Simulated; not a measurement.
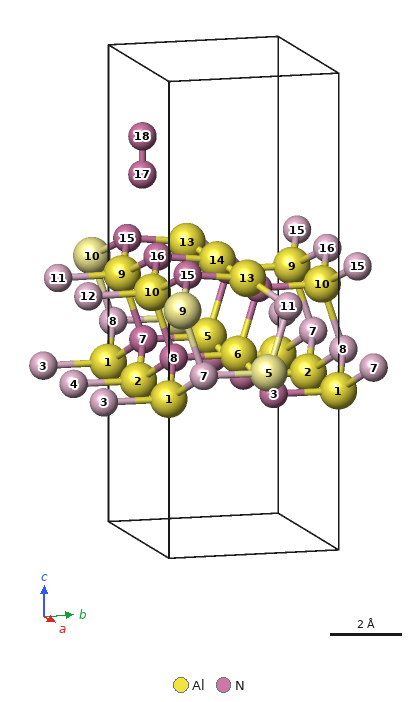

The starting structure (ball-and-stick view of the cell of the calculation, with the vacuum cut short, seen slightly off an axis; neighbours outside the cell are drawn fainter; atoms are numbered from 1 in the order of the input). An atom can appear more than once, as a periodic image.

# Run report: Al4N5, geometry relaxation (part 1 of 3)

The run: geometry relaxation of Al4N5 (slab, 18 atoms in the cell). Method and program: DFT PBE, scalar-relativistic, plane waves, PAW, PAW set soft_1, no spin polarisation.

The structure derives from an entry of the Crystallography Open Database. The input holds or restrains some coordinates. Forces given for the steps count only the free coordinates. Figures and captions count atoms from 1; the log counts them from 0 in places.

Input:
```yaml
crystal:
  lattice:
    - [6.2595366887, 0.0, 0.0]
    - [0.0, 5.0173032419, 0.0]
    - [0.0, 0.0, 20.1620320362]
  atoms:
    - { symbol: Al, position: [0.0, 0.998271495, 0.1983927013] }
    - { symbol: Al, position: [0.5, 0.998271495, 0.1983927013] }
    - { symbol: "N", position: [0.0, 0.616728505, 0.1983927013] }
    - { symbol: "N", position: [0.5, 0.616728505, 0.1983927013] }
    - { symbol: Al, position: [0.25, 0.498271495, 0.2432039732] }
    - { symbol: Al, position: [0.75, 0.498271495, 0.2432039732] }
    - { symbol: "N", position: [0.25, 0.116728505, 0.2432039732] }
    - { symbol: "N", position: [0.75, 0.116728505, 0.2432039732] }
    - { symbol: Al, position: [0.25, 0.9915197249, 0.3381855719] }
    - { symbol: Al, position: [0.75, 0.9915197249, 0.3381855719] }
    - { symbol: "N", position: [0.25, 0.6143669383, 0.3369672669] }
    - { symbol: "N", position: [0.75, 0.6143669383, 0.3369672669] }
    - { symbol: Al, position: [0.0, 0.4624332456, 0.3657061888] }
    - { symbol: Al, position: [0.5, 0.4624332456, 0.3657061888] }
    - { symbol: "N", position: [0.0, 0.1112303967, 0.3750629908] }
    - { symbol: "N", position: [0.5, 0.1112303967, 0.3750629908] }
    - { symbol: "N", position: [0.25, 0.1112303967, 0.479219159] }
    - { symbol: "N", position: [0.25, 0.1112303967, 0.5337771519] }
basis:
  ecutwfc: 420
kpoints:
  mp_grid: { grid: [5, 6, 1] }
hamiltonian:
  xc: pbe
  pseudopotentials: { kind: paw, paw: { folder: soft_1 } }
scf:
  occupations: { method: gaussian, width: 0.05 }
output:
  forces: true
  eigenvalues: true
  write_density: true
  write_potential: true
  elf: true
  volumetric_format: npy
relax:
  adjacent_minimum: "off"
  f_tol: 0.025
  max_steps: 16
  constraints:
    - { sites: [0, 1, 2, 3, 4, 5, 6, 7, 8, 9, 10, 11, 12, 13, 14, 15] }
    - { sites: [16, 17], fix: xy }
efield:
  axis: 3
  dipole_correction: true
  ramp_width: 0.04
```

Launch command:
```bash
dft run input.yaml --threads 2 --pin off --max-ram 6144MiB --backend cpu --events-out ev --progress --plain --runs-dir out
```

Log:
```
Engine: dft, x86_64-unknown-linux-gnu
Pseudopotentials: kind: paw
Pseudopotential: Al, paw, valence charge 3, recommended cutoff 420 eV (normal), [file]
Pseudopotential: N, paw, valence charge 5, recommended cutoff 420 eV (normal), [file]
Functional definition: PBE
  parameter kappa = 0.804
  parameter beta = 0.06672455060314922
  exchange = pbe_x(kappa = kappa, mu = beta*pi^2/3)
  correlation = pbe_c(beta = beta)
Crystal: 18 atoms, lattice volume = 633.209 Å³
Basis set: ecut = 420 eV, 12443 PW (Γ), exchange–correlation on 90×72×270 points (8 copies of the dense FFT grid, shifted against one another)
Bands: 55, of which v1, the nominal top of the filled ones, is band 37 counted from 1 (36 counted from 0)
Symmetry: 2 space group operations
Space group: Pm (ITA 6), of the structure as read, at distance tolerance 8.6e-5 Å
k-points: 12 of 30 (time reversal used)
Non-local potential: Al, projectors of the file, l = 0: 2, l = 1: 2, l = 2: 1
Non-local potential: N, projectors of the file, l = 0: 2, l = 1: 2, l = 2: 1
PAW form: soft (Blöchl's): semilocal exchange-correlation on the pseudo side does not see the compensation charge
PAW one-centre angular grid: Al, 110 points (default); XC on 64 Gauss nodes
PAW one-centre angular grid: N, 110 points (default); XC on 64 Gauss nodes
Initial wavefunctions: pseudopotential atomic-orbital guess
Functional: x = pbe(κ = 0.804, μ = 0.2195149727645171), c = pbe(β = 0.06672455060314922)
SCF iter   1: F=—  HF=-8178.946240 eV  |F-HF|=—  |Δ(HF+E_count)|=         —  Δρ=1.00e-1  dr2=8.67e1  ethr=3.10e-3  p=-0.000 e·Å  D=-5.32e-7 V/Å  ΔV_dip=0.00 eV  dr2_dipole=6.79e-2  V_vac-E_F(+/−)=9.19/9.19 eV  ⟨swp⟩=8.8  Hψ=3563  notcnv=0  defer=49
efield: sawtooth ramp at fractional position 0.8461 (placed from the atoms, in the widest stretch of the axis that holds none; the zero of the levels goes with the place), width 0.0400; the density the first Hamiltonian is built on has a dipole p = -0.000 e·Å; the dipole correction subtracts the counter field D = -5.32e-7 V/Å, which shifts the + side's vacuum level by +0.00 eV against the − side's; the planar-averaged density in the ramp window peaks in size at 1.4e-6 e/Å³
preconditioner: auto → Resta (q_TF=auto, 1.908 Å⁻¹)  ε∞=1.9  [insulator: Δε(μ)=4.687 eV  Ē_g=13.259 eV  σ=0.050 eV  W_gap=1.00  n_scr=80 (ndim 8)  ℏωp=12.5 eV  f_vac=0.562  D(μ)=0.00/eV (n_scr^D=0)  ε∞_Penn≈1.9  vacuum switching on, ρ_ref=1.3e-2 e/Å³]
SCF iter   2: F=—  HF=-8154.898599 eV  |F-HF|=—  |Δ(HF+E_count)|=    2.40e1  Δρ=4.69e-2  dr2=8.75e0  ethr=3.10e-3  p=-0.225 e·Å  D=-6.42e-2 V/Å  ΔV_dip=1.29 eV  dr2_dipole=1.54e-1  V_vac-E_F(+/−)=5.47/4.18 eV  ⟨swp⟩=4.0  Hψ=1827  notcnv=0  defer=141
SCF iter   3: F=—  HF=-8152.937152 eV  |F-HF|=—  |Δ(HF+E_count)|=    1.96e0  Δρ=1.69e-2  dr2=1.71e0  ethr=3.10e-3  p=-0.020 e·Å  D=-5.68e-3 V/Å  ΔV_dip=0.11 eV  dr2_dipole=2.39e-2  V_vac-E_F(+/−)=5.28/5.16 eV  ⟨swp⟩=2.6  Hψ=1244  notcnv=0  defer=144
SCF iter   4: F=—  HF=-8152.806842 eV  |F-HF|=—  |Δ(HF+E_count)|=   1.30e-1  Δρ=1.20e-2  dr2=1.43e0  ethr=2.31e-3  p=-0.233 e·Å  D=-6.67e-2 V/Å  ΔV_dip=1.34 eV  dr2_dipole=1.04e-1  V_vac-E_F(+/−)=5.17/3.82 eV  ⟨swp⟩=3.1  Hψ=1313  notcnv=0  defer=139
SCF iter   5: F=—  HF=-8152.543266 eV  |F-HF|=—  |Δ(HF+E_count)|=   2.64e-1  Δρ=2.36e-3  dr2=5.37e-2  ethr=1.94e-3  p=-0.125 e·Å  D=-3.58e-2 V/Å  ΔV_dip=0.72 eV  dr2_dipole=1.64e-3  V_vac-E_F(+/−)=4.83/4.11 eV  ⟨swp⟩=3.1  Hψ=1030  notcnv=0  defer=143
SCF iter   6: F=—  HF=-8152.534812 eV  |F-HF|=—  |Δ(HF+E_count)|=   8.45e-3  Δρ=1.15e-3  dr2=8.41e-3  ethr=7.26e-5  p=-0.103 e·Å  D=-2.94e-2 V/Å  ΔV_dip=0.59 eV  dr2_dipole=1.18e-5  V_vac-E_F(+/−)=4.81/4.22 eV  ⟨swp⟩=2.0  Hψ=1200  notcnv=0  defer=144
SCF iter   7: F=—  HF=-8152.535446 eV  |F-HF|=—  |Δ(HF+E_count)|=   6.34e-4  Δρ=3.76e-4  dr2=1.56e-3  ethr=1.14e-5  p=-0.107 e·Å  D=-3.06e-2 V/Å  ΔV_dip=0.62 eV  dr2_dipole=1.49e-5  V_vac-E_F(+/−)=4.86/4.24 eV  ⟨swp⟩=2.0  Hψ=1008  notcnv=0  defer=144
SCF iter   8: F=—  HF=-8152.535532 eV  |F-HF|=—  |Δ(HF+E_count)|=   8.64e-5  Δρ=1.98e-4  dr2=1.91e-4  ethr=2.11e-6  p=-0.109 e·Å  D=-3.12e-2 V/Å  ΔV_dip=0.63 eV  dr2_dipole=1.38e-6  V_vac-E_F(+/−)=4.85/4.22 eV  ⟨swp⟩=2.0  Hψ=740  notcnv=0  defer=144
SCF iter   9: F=—  HF=-8152.535673 eV  |F-HF|=—  |Δ(HF+E_count)|=   1.41e-4  Δρ=7.19e-5  dr2=3.65e-5  ethr=2.59e-7  p=-0.108 e·Å  D=-3.08e-2 V/Å  ΔV_dip=0.62 eV  dr2_dipole=2.18e-6  V_vac-E_F(+/−)=4.84/4.22 eV  ⟨swp⟩=2.0  Hψ=900  notcnv=0  defer=144
SCF iter  10: F=-8152.535679 eV  HF=-8152.535680 eV  |F-HF|=1.11e-6  |Δ(HF+E_count)|=   6.78e-6  Δρ=2.37e-5  dr2=3.90e-6  ethr=2.11e-8  p=-0.109 e·Å  D=-3.11e-2 V/Å  ΔV_dip=0.63 eV  dr2_dipole=4.29e-7  V_vac-E_F(+/−)=4.84/4.22 eV  ⟨swp⟩=37.3  Hψ=8900  notcnv=0
SCF 1 converged in 10 iterations: F = -8152.535679 eV  dr2 = 3.90e-6
  Residual-converged pass: ⟨swp⟩=1.0  Hψ=708  notcnv=0  max |occ|·‖R‖ = 7.0e-9 eV (tolerance 1.0e-8 eV)  dr2=3.90e-6  dr2_onsite=1.13e-7  max |Δocc| = 1.5e-98
  greatest PAW one-centre occupation: 0.864 electrons in one spin orbital (limit 2), on the N atom at site 16 (counted from 0), in its partial waves of l = 0
relax step   1: F+E_penalty+E_count = -8152.53567863 eV  Δ(F+E_penalty+E_count) = +0.000e0 eV  max|allowed force component| = 1.051e0 eV/Å  Δτ_max = 0.0000 Å  (10 SCF iters, dr2 threshold 1.56e-5 eV, accepted)
Initial density: handed on by an earlier stage of this run
Initial wavefunctions: those handed on with the density
iter 1 solved again at ethr=6.98e-4 eV; its pass at ethr=3.10e-3 eV (dr2=5.16e-1 eV) is discarded
SCF iter   1: F=—  HF=-8152.758623 eV  |F-HF|=—  |Δ(HF+E_count)|=         —  Δρ=1.95e-2  dr2=5.31e-1  ethr=6.98e-4  p=-0.109 e·Å  D=-3.11e-2 V/Å  ΔV_dip=0.63 eV  dr2_dipole=8.38e-4  V_vac-E_F(+/−)=4.86/4.23 eV  ⟨swp⟩=1.0  Hψ=2599  notcnv=0  defer=102
efield: sawtooth ramp at fractional position 0.8461 (handed on by an earlier solve), width 0.0400; the density the first Hamiltonian is built on has a dipole p = -0.109 e·Å; the dipole correction subtracts the counter field D = -3.11e-2 V/Å, which shifts the + side's vacuum level by +0.63 eV against the − side's; the planar-averaged density in the ramp window peaks in size at 1.5e-6 e/Å³
preconditioner: auto → Resta (q_TF=auto, 1.908 Å⁻¹)  ε∞=2.4  [insulator: Δε(μ)=1.437 eV  Ē_g=10.596 eV  σ=0.050 eV  W_gap=1.00  n_scr=80 (ndim 8)  ℏωp=12.5 eV  f_vac=0.592  D(μ)=0.00/eV (n_scr^D=0)  ε∞_Penn≈2.4  vacuum switching on, ρ_ref=8.1e-3 e/Å³]
SCF iter   2: F=—  HF=-8152.745960 eV  |F-HF|=—  |Δ(HF+E_count)|=   1.27e-2  Δρ=9.67e-3  dr2=1.86e-1  ethr=6.98e-4  p=-0.138 e·Å  D=-3.93e-2 V/Å  ΔV_dip=0.79 eV  dr2_dipole=2.86e-3  V_vac-E_F(+/−)=5.01/4.22 eV  ⟨swp⟩=2.0  Hψ=1032  notcnv=0  defer=102
SCF iter   3: F=—  HF=-8152.743482 eV  |F-HF|=—  |Δ(HF+E_count)|=   2.48e-3  Δρ=5.50e-3  dr2=9.90e-2  ethr=2.51e-4  p=-0.084 e·Å  D=-2.41e-2 V/Å  ΔV_dip=0.49 eV  dr2_dipole=1.80e-3  V_vac-E_F(+/−)=4.72/4.23 eV  ⟨swp⟩=2.9  Hψ=1050  notcnv=0  defer=124
SCF iter   4: F=—  HF=-8152.729729 eV  |F-HF|=—  |Δ(HF+E_count)|=   1.38e-2  Δρ=3.86e-4  dr2=3.40e-4  ethr=1.34e-4  p=-0.101 e·Å  D=-2.88e-2 V/Å  ΔV_dip=0.58 eV  dr2_dipole=1.02e-5  V_vac-E_F(+/−)=4.81/4.22 eV  ⟨swp⟩=2.0  Hψ=1282  notcnv=0  defer=140
SCF iter   5: F=—  HF=-8152.730271 eV  |F-HF|=—  |Δ(HF+E_count)|=   5.42e-4  Δρ=1.26e-4  dr2=8.28e-5  ethr=4.60e-7  p=-0.098 e·Å  D=-2.79e-2 V/Å  ΔV_dip=0.56 eV  dr2_dipole=5.02e-6  V_vac-E_F(+/−)=4.79/4.23 eV  ⟨swp⟩=2.0  Hψ=958  notcnv=0  defer=140
SCF iter   6: F=-8152.730240 eV  HF=-8152.730274 eV  |F-HF|=3.43e-5  |Δ(HF+E_count)|=   2.75e-6  Δρ=7.07e-5  dr2=3.97e-5  ethr=9.33e-8  p=-0.099 e·Å  D=-2.82e-2 V/Å  ΔV_dip=0.57 eV  dr2_dipole=1.78e-6  V_vac-E_F(+/−)=4.79/4.23 eV  ⟨swp⟩=26.8  Hψ=7658  notcnv=0
SCF 2 converged in 6 iterations: F = -8152.730240 eV  dr2 = 3.97e-5
  greatest PAW one-centre occupation: 0.863 electrons in one spin orbital (limit 2), on the N atom at site 16 (counted from 0), in its partial waves of l = 0
relax step   2: F+E_penalty+E_count = -8152.73023970 eV  Δ(F+E_penalty+E_count) = -1.946e-1 eV  max|allowed force component| = 5.177e-1 eV/Å  Δτ_max = 0.1959 Å  (6 SCF iters, dr2 threshold 6.91e-5 eV, accepted)
[... from here on the SCF iterations and repeated set-up lines of each step are left out, up to the last step ...]
SCF 3 converged in 7 iterations: F = -8152.852877 eV  dr2 = 1.27e-6
relax step   3: F+E_penalty+E_count = -8152.85287727 eV  Δ(F+E_penalty+E_count) = -1.226e-1 eV  max|allowed force component| = 7.146e-1 eV/Å  Δτ_max = 0.1950 Å  (7 SCF iters, dr2 threshold 1.68e-5 eV, accepted)
SCF 4 converged in 6 iterations: F = -8152.928572 eV  dr2 = 2.96e-5
relax step   4: F+E_penalty+E_count = -8152.92857153 eV  Δ(F+E_penalty+E_count) = -7.569e-2 eV  max|allowed force component| = 7.566e-1 eV/Å  Δτ_max = 0.1902 Å  (6 SCF iters, dr2 threshold 1.00e-4 eV, accepted)
SCF 5 converged in 6 iterations: F = -8152.979160 eV  dr2 = 2.40e-5
relax step   5: F+E_penalty+E_count = -8152.97916008 eV  Δ(F+E_penalty+E_count) = -5.059e-2 eV  max|allowed force component| = 4.893e-1 eV/Å  Δτ_max = 0.2000 Å  (6 SCF iters, dr2 threshold 1.00e-4 eV, accepted)
SCF 6 converged in 6 iterations: F = -8153.010029 eV  dr2 = 2.03e-5
relax step   6: F+E_penalty+E_count = -8153.01002920 eV  Δ(F+E_penalty+E_count) = -3.087e-2 eV  max|allowed force component| = 2.109e-1 eV/Å  Δτ_max = 0.2000 Å  (6 SCF iters, dr2 threshold 1.00e-4 eV, accepted)
SCF 7 converged in 7 iterations: F = -8153.028149 eV  dr2 = 8.09e-7
relax step   7: F+E_penalty+E_count = -8153.02814884 eV  Δ(F+E_penalty+E_count) = -1.812e-2 eV  max|allowed force component| = 9.890e-2 eV/Å  Δτ_max = 0.1948 Å  (7 SCF iters, dr2 threshold 8.26e-6 eV, accepted)
SCF 8 converged in 7 iterations: F = -8153.039010 eV  dr2 = 9.28e-7
relax step   8: F+E_penalty+E_count = -8153.03900991 eV  Δ(F+E_penalty+E_count) = -1.086e-2 eV  max|allowed force component| = 2.241e-1 eV/Å  Δτ_max = 0.1949 Å  (7 SCF iters, dr2 threshold 1.82e-6 eV, accepted)
SCF 9 converged in 7 iterations: F = -8153.045512 eV  dr2 = 1.05e-6
relax step   9: F+E_penalty+E_count = -8153.04551218 eV  Δ(F+E_penalty+E_count) = -6.502e-3 eV  max|allowed force component| = 2.602e-1 eV/Å  Δτ_max = 0.1948 Å  (7 SCF iters, dr2 threshold 1.10e-5 eV, accepted)
SCF 10 converged in 6 iterations: F = -8153.049490 eV  dr2 = 1.93e-5
relax step  10: F+E_penalty+E_count = -8153.04948984 eV  Δ(F+E_penalty+E_count) = -3.978e-3 eV  max|allowed force component| = 1.080e-1 eV/Å  Δτ_max = 0.1950 Å  (6 SCF iters, dr2 threshold 6.77e-5 eV, accepted)
SCF 11 converged in 7 iterations: F = -8153.051551 eV  dr2 = 1.01e-6
relax step  11: F+E_penalty+E_count = -8153.05155129 eV  Δ(F+E_penalty+E_count) = -2.061e-3 eV  max|allowed force component| = 6.572e-3 eV/Å  Δτ_max = 0.1792 Å  (7 SCF iters, dr2 threshold 2.01e-6 eV, accepted)
SCF 12 converged in 3 iterations: F = -8153.051552 eV  dr2 = 7.50e-8
relax step  12: F+E_penalty+E_count = -8153.05155176 eV  Δ(F+E_penalty+E_count) = -4.739e-7 eV  max|allowed force component| = 6.533e-3 eV/Å  Δτ_max = 0.0000 Å  (3 SCF iters, accepted)
SCF 13 converged in 9 iterations: F = -8153.052767 eV  dr2 = 5.27e-8
relax step  13: F+E_penalty+E_count = -8153.05276676 eV  Δ(F+E_penalty+E_count) = -1.215e-3 eV  max|allowed force component| = 4.862e-3 eV/Å  Δτ_max = 0.1952 Å  (9 SCF iters, accepted)
SCF 14 converged in 11 iterations: F = -8153.053370 eV  dr2 = 2.06e-10
relax step  14: F+E_penalty+E_count = -8153.05336980 eV  Δ(F+E_penalty+E_count) = -6.030e-4 eV  max|allowed force component| = 1.857e-3 eV/Å  Δτ_max = 0.1950 Å  (11 SCF iters, accepted)
iter 1 solved again at ethr=5.29e-4 eV; its pass at ethr=3.10e-3 eV (dr2=3.92e-1 eV) is discarded
SCF iter   1: F=—  HF=-8153.075678 eV  |F-HF|=—  |Δ(HF+E_count)|=         —  Δρ=1.69e-2  dr2=4.03e-1  ethr=5.29e-4  p=-0.053 e·Å  D=-1.52e-2 V/Å  ΔV_dip=0.31 eV  dr2_dipole=9.68e-4  V_vac-E_F(+/−)=4.54/4.24 eV  ⟨swp⟩=1.0  Hψ=2545  notcnv=0  defer=100
efield: sawtooth ramp at fractional position 0.8461 (handed on by an earlier solve), width 0.0400; the density the first Hamiltonian is built on has a dipole p = -0.053 e·Å; the dipole correction subtracts the counter field D = -1.52e-2 V/Å, which shifts the + side's vacuum level by +0.31 eV against the − side's; the planar-averaged density in the ramp window peaks in size at 2.0e-5 e/Å³
preconditioner: auto → Resta (q_TF=auto, 1.908 Å⁻¹)  ε∞=2.4  [insulator: Δε(μ)=1.384 eV  Ē_g=10.479 eV  σ=0.050 eV  W_gap=1.00  n_scr=80 (ndim 8)  ℏωp=12.5 eV  f_vac=0.582  D(μ)=0.00/eV (n_scr^D=0)  ε∞_Penn≈2.4  vacuum switching on, ρ_ref=8.0e-3 e/Å³]
SCF iter   2: F=—  HF=-8153.067876 eV  |F-HF|=—  |Δ(HF+E_count)|=   7.80e-3  Δρ=8.44e-3  dr2=1.48e-1  ethr=5.29e-4  p=-0.091 e·Å  D=-2.60e-2 V/Å  ΔV_dip=0.52 eV  dr2_dipole=2.64e-3  V_vac-E_F(+/−)=4.75/4.23 eV  ⟨swp⟩=2.0  Hψ=1018  notcnv=0  defer=100
SCF iter   3: F=—  HF=-8153.067452 eV  |F-HF|=—  |Δ(HF+E_count)|=   4.24e-4  Δρ=5.01e-3  dr2=9.25e-2  ethr=2.01e-4  p=-0.031 e·Å  D=-8.73e-3 V/Å  ΔV_dip=0.18 eV  dr2_dipole=2.54e-3  V_vac-E_F(+/−)=4.43/4.25 eV  ⟨swp⟩=3.0  Hψ=1031  notcnv=0  defer=112
SCF iter   4: F=—  HF=-8153.053126 eV  |F-HF|=—  |Δ(HF+E_count)|=   1.43e-2  Δρ=3.55e-4  dr2=3.32e-4  ethr=1.25e-4  p=-0.055 e·Å  D=-1.57e-2 V/Å  ΔV_dip=0.32 eV  dr2_dipole=1.40e-5  V_vac-E_F(+/−)=4.55/4.24 eV  ⟨swp⟩=2.0  Hψ=1268  notcnv=0  defer=121
SCF iter   5: F=—  HF=-8153.053164 eV  |F-HF|=—  |Δ(HF+E_count)|=   3.85e-5  Δρ=1.67e-4  dr2=1.43e-4  ethr=4.48e-7  p=-0.052 e·Å  D=-1.49e-2 V/Å  ΔV_dip=0.30 eV  dr2_dipole=7.91e-6  V_vac-E_F(+/−)=4.54/4.24 eV  ⟨swp⟩=2.0  Hψ=849  notcnv=0  defer=121
SCF iter   6: F=—  HF=-8153.053158 eV  |F-HF|=—  |Δ(HF+E_count)|=   5.77e-6  Δρ=5.12e-5  dr2=1.75e-5  ethr=1.93e-7  p=-0.052 e·Å  D=-1.50e-2 V/Å  ΔV_dip=0.30 eV  dr2_dipole=1.07e-8  V_vac-E_F(+/−)=4.54/4.24 eV  ⟨swp⟩=2.0  Hψ=875  notcnv=0  defer=121
SCF iter   7: F=—  HF=-8153.053607 eV  |F-HF|=—  |Δ(HF+E_count)|=   4.49e-4  Δρ=1.29e-5  dr2=8.34e-7  ethr=2.37e-8  p=-0.052 e·Å  D=-1.50e-2 V/Å  ΔV_dip=0.30 eV  dr2_dipole=7.94e-9  V_vac-E_F(+/−)=4.54/4.24 eV  ⟨swp⟩=2.0  Hψ=891  notcnv=0  defer=121
SCF iter   8: F=—  HF=-8153.053607 eV  |F-HF|=—  |Δ(HF+E_count)|=   7.02e-9  Δρ=5.84e-6  dr2=1.28e-7  ethr=1.35e-10  p=-0.052 e·Å  D=-1.50e-2 V/Å  ΔV_dip=0.30 eV  dr2_dipole=5.93e-10  V_vac-E_F(+/−)=4.54/4.24 eV  ⟨swp⟩=23.3  Hψ=5909  notcnv=0
SCF iter   9: F=-8153.053607 eV  HF=-8153.053607 eV  |F-HF|=1.86e-8  |Δ(HF+E_count)|=   3.71e-8  Δρ=2.50e-6  dr2=3.69e-8  ethr=1.35e-10  p=-0.052 e·Å  D=-1.50e-2 V/Å  ΔV_dip=0.30 eV  dr2_dipole=9.86e-10  V_vac-E_F(+/−)=4.54/4.24 eV  ⟨swp⟩=10.0  Hψ=4347  notcnv=0
WARN: efield: at this solve's end the planar-averaged density reaches 1.43e-5 e/Å³ inside the ramp window [0.7965, 0.9357] (bound 1e-5 e/Å³); the window's nearer edge stands 2.81 Å from this solve's nearest atom along the axis. Its work functions, free energy, forces, stress, dipole, levels and responses can be off, and this figure does not tell by how much. A short vacuum, a low `basis.ecutwfc` or `basis.ecutrho_ratio` and negative occupations (`scf.occupations.method`) can put density there. See the manual's quickstart, § The vacuum guard
SCF 15 converged in 9 iterations: F = -8153.053607 eV  dr2 = 3.69e-8
relax step  15: F+E_penalty+E_count = -8153.05360742 eV  Δ(F+E_penalty+E_count) = -2.376e-4 eV  max|allowed force component| = 1.180e-3 eV/Å  Δτ_max = 0.1626 Å  (9 SCF iters, accepted)
```

Time and hardware: the PBE relaxation behind this (18 atoms in its input) needed 3 min on 2 threads of Intel Xeon 6975P-C (Granite Rapids), with a peak memory of 1 GiB. The host was shared with other jobs. The program was a development build.
